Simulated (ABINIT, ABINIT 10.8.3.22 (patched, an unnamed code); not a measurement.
# NaCl (Fm-3m): bands and cutoff in G0W0 with ABINIT

Wanted: a converged G0W0 gap of NaCl (Fm-3m), or an estimate of the limit.

Program: ABINIT 10.8.3.22 (patched build). Level of theory: PBE and many-body steps on it, plane waves. Results are calculated unless marked as measured.

The database entry behind the starting cell differs from later determinations by our own check (an axis about 0.4 % short against later determinations), so it need not match the best structure at ambient conditions.

## Step 1: The starting structure

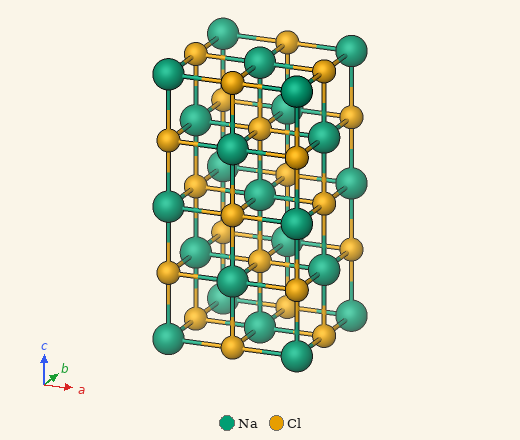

The starting structure, seen from a free direction (sodium teal, chlorine orange). 1×1×2 cells are drawn. This picture shows the conventional cell, with its axes. Some periodic images of atoms are drawn too.

The cell and positions come from the Crystallography Open Database and are kept as given unless a step says otherwise.

## Step 2: Empty states on the mesh, 4×4×4 mesh, 88 bands

This step: ABINIT 10.8.3.22 (patched build); DFT, PBE, plane waves, norm-conserving pseudopotentials.

The sums over transitions need many empty states on a uniform mesh; this step solves for them.

run.abi

```
acell 3*1.0 Angstrom
rprim 
  0.000000000000 2.810000000000 2.810000000000
  2.810000000000 0.000000000000 2.810000000000
  2.810000000000 2.810000000000 0.000000000000
ntypat 2
znucl 11 17
natom 2
typat 1 2
xred 
  0.000000000000 0.000000000000 0.000000000000
  0.500000000000 0.500000000000 0.500000000000
pp_dirpath "pseudos"
pseudos "Na.upf, Cl.upf"
ecut 38
ngkpt 4 4 4
nshiftk 1
shiftk 0 0 0
kptopt 1
chksymbreak 0
iscf -2
irdden 1
istwfk *1
nband 88
nbdbuf 8
tolwfr 1e-09
nstep 60
prtvol 0
indata_prefix "in"
outdata_prefix "out"
tmpdata_prefix "tmp"
```

Command:

```bash
abinit run.abi > log
```

Numbers of over 12 decimals in the logs are rounded to 6 here.

Log:

```text
.Version 10.8.3.22 of ABINIT. v10.8.2 released Aug 2026.

 Symmetries : space group Fm -3 m (#225); Bravais cF (face-center cubic)
[... echo of the input left out ...]
== DATASET  1 ==================================================================
-   mpi_nproc: 1, omp_nthreads: -1 (-1 if OMP is not activated)

--- !DatasetInfo
iteration_state: {dtset: 1, }
dimensions: {natom: 2, nkpt: 8, mband: 88, nsppol: 1, nspinor: 1, nspden: 1, mpw: 3383, }
cutoff_energies: {ecut:  38.0, pawecutdg:  -1.0, }
[...]
2.80427    2.88683    2.90839    2.90839    2.90839    2.91871    2.91871    2.91871
   3.02479    3.02479    3.02479    3.04581    3.10904    3.10905    3.18257    3.18592
 prteigrs : prtvol=0 or 1, do not print more k-points.

== END DATASET(S) ==============================================================
================================================================================

 -outvars: echo values of variables after computation  --------
            nband          88
             nkpt           8
          spgroup         225
 [... the other variables as echoed above ...]

 Calculation completed.
```

The job ended after 52 s (1 MPI rank of Arm Neoverse V1, shared host; peak memory 0.1 GiB).

Numbers from this step:

```yaml
gap: 5.150 eV
k_of_the_valence_top: 0, 0, 0
k_of_the_conduction_bottom: 0, 0, 0
least_direct_gap: 5.150 eV
k_points_computed: 8
lowest_point_of_the_top_converged_band_above_the_valence_top: 76.1511 eV
```

On this mesh the gap is 5.150 eV.

The density comes from a self-consistent run that is not shown.

## Step 3: Screening, 4×4×4 mesh, 17 bands, screening to 62.6 eV

The RPA dielectric matrix is built and inverted for each q.

This step: RPA screening on PBE, plane waves, norm-conserving pseudopotentials.

Edit run.abi of step 2 so:

```diff
@@ -20,10 +20,11 @@
 chksymbreak 0
-iscf -2
-irdden 1
 istwfk *1
-nband 88
-nbdbuf 8
-tolwfr 1e-09
-nstep 60
-prtvol 0
+occopt 1
+irdwfk 1
+optdriver 3
+nband 17
+ecuteps 2.3
+inclvkb 2
+awtr 1
+symchi 1
 indata_prefix "in"
```

Command:

```bash
abinit run.abi > log
```

Log:

```text
.Version 10.8.3.22 of ABINIT. v10.8.2 released Aug 2026.

 Symmetries : space group Fm -3 m (#225); Bravais cF (face-center cubic)
[... echo of the input left out ...]
== DATASET  1 ==================================================================
-   mpi_nproc: 1, omp_nthreads: -1 (-1 if OMP is not activated)

--- !DatasetInfo
iteration_state: {dtset: 1, }
dimensions: {natom: 2, nkpt: 8, mband: 17, nsppol: 1, nspinor: 1, nspden: 1, mpw: 3383, }
cutoff_energies: {ecut:  38.0, pawecutdg:  -1.0, }
electrons: {nelect:   1.60000000E+01, charge:   0.00000000E+00, occopt:   1.00000000E+00, tsmear:   1.00000000E-02, }

 SCREENING: Calculation of the susceptibility and dielectric matrices

 Based on a program developped by R.W. Godby, V. Olevano, G. Onida, and L. Reining.
 Incorporated in ABINIT by V. Olevano, G.-M. Rignanese, and M. Torrent.
.Using double precision arithmetic ; gwpc =  8

[... cell and pseudopotentials left out ...]
--------------------------------------------------------------------------------

 ==== K-mesh for the wavefunctions ====
 Number of points in the irreducible wedge :     8
[... list of points left out ...]
 Together with 48 symmetry operations and time-reversal symmetry
 yields    64 points in the full Brillouin Zone.

 ==== Q-mesh for the screening function ====
 Number of points in the irreducible wedge :     8
[... list of points left out ...]
 Together with 48 symmetry operations and time-reversal symmetry
 yields    64 points in the full Brillouin Zone.

 setmesh: FFT mesh size selected  =    25x   25x   25
          total number of points  =        15625

 vcoul_init : cutoff-mode = AUXILIARY_FUNCTION
 q-points for optical limit:   1
     1)      0.000010    0.000020    0.000030

- screening: taking advantage of time-reversal symmetry
- Maximum band index for partially occupied states nbvw = 8
- Remaining bands to be divided among processors   nbcw = 9
- Number of bands treated by each node ~9

 Number of electrons calculated from density =   16.0000; Expected =   16.0000
 average of density, n =  0.053429
 r_s =    1.6471
 omega_plasma =   22.2968 [eV]

 calculating chi0 at frequencies [eV] :
  1    0.000000E+00    0.000000E+00
  2    0.000000E+00    2.229681E+01

--------------------------------------------------------------------------------
  q-point number  1        q = ( 0.000000, 0.000000, 0.000000) [r.l.u.]
--------------------------------------------------------------------------------
[... chi0 elements left out ...]
 For q-point:  0.000010 0.000020 0.000030
  dielectric constant =   2.3219
  dielectric constant without local fields =   2.7219

  Average fulfillment of the sum rule on Im[epsilon] for q-point    1 :     14.02  [%]
[... wings left out ...]
  q-point number  2        q = ( 0.250000, 0.000000, 0.000000) [r.l.u.]
--------------------------------------------------------------------------------
[... chi0 elements left out ...]
  Average fulfillment of the sum rule on Im[epsilon] for q-point    2 :     33.85  [%]

 [... 6 further q-points ...]
```

The job ended after 4.8 s (1 MPI rank; peak memory 0.18 GiB).

Numbers from this step:

- ε∞ with local fields, on this mesh, along the program's q direction: 2.322
- the same without local fields: 2.722
- plasma frequency: 22.30 eV
- plane waves in the screening matrix: 59

Local fields lower ε∞ by 15 %. On a Γ-centred mesh this coarse the value itself is usually too large, while a short band sum pulls it down.

## Step 4: 17 bands, 62.6 eV

The self-energy is evaluated for the states that the input lists, and the levels follow from it, in one-shot runs by the linearised quasiparticle equation.

This step: G0W0 on PBE, plane waves, norm-conserving pseudopotentials.

Edit run.abi of step 3 so:

```diff
@@ -23,8 +23,15 @@
 irdwfk 1
-optdriver 3
+optdriver 4
 nband 17
+gwcalctyp 0
+ecutsigx 38
+symsigma 1
+nkptgw 1
+kptgw 
+  0.0000000000 0.0000000000 0.0000000000
+bdgw 
+  6 12
 ecuteps 2.3
-inclvkb 2
-awtr 1
-symchi 1
+irdscr 1
+ppmodel 1
 indata_prefix "in"
```

Command:

```bash
abinit run.abi > log
```

Log:

```text
.Version 10.8.3.22 of ABINIT. v10.8.2 released Aug 2026.

 Symmetries : space group Fm -3 m (#225); Bravais cF (face-center cubic)
[... echo of the input left out ...]
== DATASET  1 ==================================================================
-   mpi_nproc: 1, omp_nthreads: -1 (-1 if OMP is not activated)

--- !DatasetInfo
iteration_state: {dtset: 1, }
dimensions: {natom: 2, nkpt: 8, mband: 17, nsppol: 1, nspinor: 1, nspden: 1, mpw: 3383, }
cutoff_energies: {ecut:  38.0, pawecutdg:  -1.0, }
electrons: {nelect:   1.60000000E+01, charge:   0.00000000E+00, occopt:   1.00000000E+00, tsmear:   1.00000000E-02, }

 SIGMA: Calculation of the GW corrections

 Based on a program developped by R.W. Godby, V. Olevano, G. Onida, and L. Reining.
 Incorporated in ABINIT by V. Olevano, G.-M. Rignanese, and M. Torrent.
.Using double precision arithmetic ; gwpc =  8

[... cell and pseudopotentials left out ...]
--------------------------------------------------------------------------------

 ==== K-mesh for the wavefunctions ====
 Number of points in the irreducible wedge :     8
[... list of points left out ...]
 Together with 48 symmetry operations and time-reversal symmetry
 yields    64 points in the full Brillouin Zone.

 ==== Q-mesh for screening function ====
 Number of points in the irreducible wedge :     8
[... list of points left out ...]
 Together with 48 symmetry operations and time-reversal symmetry
 yields    64 points in the full Brillouin Zone.

 vcoul_init : cutoff-mode = AUXILIARY_FUNCTION
 q-points for optical limit:   1
     1)      0.000010    0.000020    0.000030
 setmesh: FFT mesh size selected  =    45x   45x   45
          total number of points  =        91125

 Number of electrons calculated from density =   16.0000; Expected =   16.0000
 average of density, n =  0.053429
 r_s =    1.6471
 omega_plasma =   22.2968 [eV]

 === KS Band Gaps ===
  >>>> For spin  1
   Minimum direct gap =   5.1497 [eV], located at k-point      :   0.0000  0.0000  0.0000
   Fundamental gap    =   5.1497 [eV], Top of valence bands at :   0.0000  0.0000  0.0000
                                       Bottom of conduction at :   0.0000  0.0000  0.0000
 SIGMA fundamental parameters:
 PLASMON POLE MODEL  1
 number of plane-waves for SigmaX                 3383
 number of plane-waves for SigmaC and W             59
 number of plane-waves for wavefunctions          3383
 number of bands                                    17
 number of independent spin polarizations            1
 number of spinorial components                      1
 number of k-points in IBZ                           8
 number of q-points in IBZ                           8
 number of symmetry operations                      48
 number of k-points in BZ                           64
 number of q-points in BZ                           64
 number of frequencies for dSigma/dE                 9
 frequency step for dSigma/dE [eV]                0.25
 number of omega for Sigma on real axis              0
 max omega for Sigma on real axis  [eV]           0.00
 zcut for avoiding poles [eV]                     0.10

 EPSILON^-1 parameters (SCR file):
 dimension of the eps^-1 matrix on file             59
 dimension of the eps^-1 matrix used                59
 number of plane-waves for wavefunctions          3383
 number of bands                                    17
 number of q-points in IBZ                           8
 number of frequencies                               2
 number of real frequencies                          1
 number of imag frequencies                          1

 matrix elements of self-energy operator (all in [eV])

 Perturbative Calculation

--- !SelfEnergy_ee
iteration_state: {dtset: 1, }
kpoint     : [   0.000,    0.000,    0.000, ]
spin       : 1
KS_gap     :    5.150
QP_gap     :    7.932
Delta_QP_KS:    2.782
data: !SigmaeeData |
     Band     E0 <VxcDFT>   SigX SigC(E0)      Z dSigC/dE  Sig(E)    E-E0       E
        6  -0.539 -14.493 -18.927   2.884   0.822  -0.217 -15.766  -1.273  -1.812
        7  -0.539 -14.493 -18.927   2.884   0.822  -0.217 -15.766  -1.273  -1.812
        8  -0.539 -14.493 -18.927   2.884   0.822  -0.217 -15.766  -1.273  -1.812
        9   4.611  -8.178  -4.163  -2.289   0.875  -0.143  -6.668   1.509   6.121
       10  10.523  -8.376  -3.599  -2.041   0.874  -0.144  -5.986   2.391  12.914
       11  10.523  -8.376  -3.599  -2.041   0.874  -0.144  -5.986   2.391  12.914
       12  10.523  -8.376  -3.599  -2.041   0.874  -0.144  -5.986   2.391  12.914

== END DATASET(S) ==============================================================
================================================================================

 -outvars: echo values of variables after computation  --------
           etotal      0.0000000000E+00
            nband          17
             nkpt           8
          spgroup         225
 [... the other variables as echoed above ...]

 Calculation completed.
```

Wall time 3 s (1 MPI rank); peak memory 0.22 GiB.

This step gave:

```
G0W0 gap on the points computed              : 7.933 eV
starting gap on the mesh                     : 5.150 eV
k of the valence top                         : 0, 0, 0
k of the conduction bottom                   : 0, 0, 0
Z at the valence top                         : 0.822
Z at the conduction bottom                   : 0.875
least direct G0W0 gap on the computed points : 7.933 eV
```

The gap on the mesh goes from 5.15 eV to 7.93 eV, a correction of +2.78 eV.

## Step 5: Screening, 4×4×4 mesh, 37 bands, screening to 114.3 eV

This step: RPA screening on PBE, plane waves, norm-conserving pseudopotentials.

Edit run.abi of step 4 so:

```diff
@@ -23,15 +23,8 @@
 irdwfk 1
-optdriver 4
-nband 17
-gwcalctyp 0
-ecutsigx 38
-symsigma 1
-nkptgw 1
-kptgw 
-  0.0000000000 0.0000000000 0.0000000000
-bdgw 
-  6 12
-ecuteps 2.3
-irdscr 1
-ppmodel 1
+optdriver 3
+nband 37
+ecuteps 4.2
+inclvkb 2
+awtr 1
+symchi 1
 indata_prefix "in"
```

Command:

```bash
abinit run.abi > log
```

Log:

```text
.Version 10.8.3.22 of ABINIT. v10.8.2 released Aug 2026.

 Symmetries : space group Fm -3 m (#225); Bravais cF (face-center cubic)
[... echo of the input left out ...]
== DATASET  1 ==================================================================
-   mpi_nproc: 1, omp_nthreads: -1 (-1 if OMP is not activated)

--- !DatasetInfo
iteration_state: {dtset: 1, }
dimensions: {natom: 2, nkpt: 8, mband: 37, nsppol: 1, nspinor: 1, nspden: 1, mpw: 3383, }
cutoff_energies: {ecut:  38.0, pawecutdg:  -1.0, }
electrons: {nelect:   1.60000000E+01, charge:   0.00000000E+00, occopt:   1.00000000E+00, tsmear:   1.00000000E-02, }

 SCREENING: Calculation of the susceptibility and dielectric matrices

 Based on a program developped by R.W. Godby, V. Olevano, G. Onida, and L. Reining.
 Incorporated in ABINIT by V. Olevano, G.-M. Rignanese, and M. Torrent.
.Using double precision arithmetic ; gwpc =  8

[... cell and pseudopotentials left out ...]
--------------------------------------------------------------------------------

 ==== K-mesh for the wavefunctions ====
 Number of points in the irreducible wedge :     8
[... list of points left out ...]
 Together with 48 symmetry operations and time-reversal symmetry
 yields    64 points in the full Brillouin Zone.

 ==== Q-mesh for the screening function ====
 Number of points in the irreducible wedge :     8
[... list of points left out ...]
 Together with 48 symmetry operations and time-reversal symmetry
 yields    64 points in the full Brillouin Zone.

 setmesh: FFT mesh size selected  =    27x   27x   27
          total number of points  =        19683

 vcoul_init : cutoff-mode = AUXILIARY_FUNCTION
 q-points for optical limit:   1
     1)      0.000010    0.000020    0.000030

- screening: taking advantage of time-reversal symmetry
- Maximum band index for partially occupied states nbvw = 8
- Remaining bands to be divided among processors   nbcw = 29
- Number of bands treated by each node ~29

 Number of electrons calculated from density =   16.0000; Expected =   16.0000
 average of density, n =  0.053429
 r_s =    1.6471
 omega_plasma =   22.2968 [eV]

 calculating chi0 at frequencies [eV] :
  1    0.000000E+00    0.000000E+00
  2    0.000000E+00    2.229681E+01

--------------------------------------------------------------------------------
  q-point number  1        q = ( 0.000000, 0.000000, 0.000000) [r.l.u.]
--------------------------------------------------------------------------------
[... chi0 elements left out ...]
 For q-point:  0.000010 0.000020 0.000030
  dielectric constant =   2.3604
  dielectric constant without local fields =   2.7744

  Average fulfillment of the sum rule on Im[epsilon] for q-point    1 :     35.73  [%]
[... wings left out ...]
  q-point number  2        q = ( 0.250000, 0.000000, 0.000000) [r.l.u.]
--------------------------------------------------------------------------------
[... chi0 elements left out ...]
  Average fulfillment of the sum rule on Im[epsilon] for q-point    2 :     49.23  [%]

 [... 6 further q-points ...]
```

Elapsed: 14 s, on 1 MPI rank; peak memory 0.19 GiB.

This step gave:

| Item | Value |
| --- | --- |
| ε∞ with local fields, on this mesh, along the program's q direction | 2.360 |
| the same without local fields | 2.774 |
| plasma frequency | 22.30 eV |
| plane waves in the screening matrix | 113 |

[end of part 1 of 2]

[Paths, hosts, dates, memory and timing lines, banners, echoed tables and standing remarks are left out of the program output.]

[Logs are printed without paths, hosts, clocks, repeated set-up lines and the standing remarks that a program may print on its own settings, such as how far it seeks lower states.]

[Runs of the session that timed out or met a known fault of the program may be left out.]

[Hosts, paths, dates, database ids (printed as entryN), source tags and the programs' standing remarks are cut or masked in the printed files.]

[G0W0 gaps are taken among the corrected bands and points alone; a level outside them can change the order at an edge.]

[Where the unnamed code stands beside ABINIT at settings called matched, ABINIT's density can come from a denser mesh and the files from another edition; pairs whose starting gaps differed by over 0.03 eV were left out, so agreement reads better than it is.]
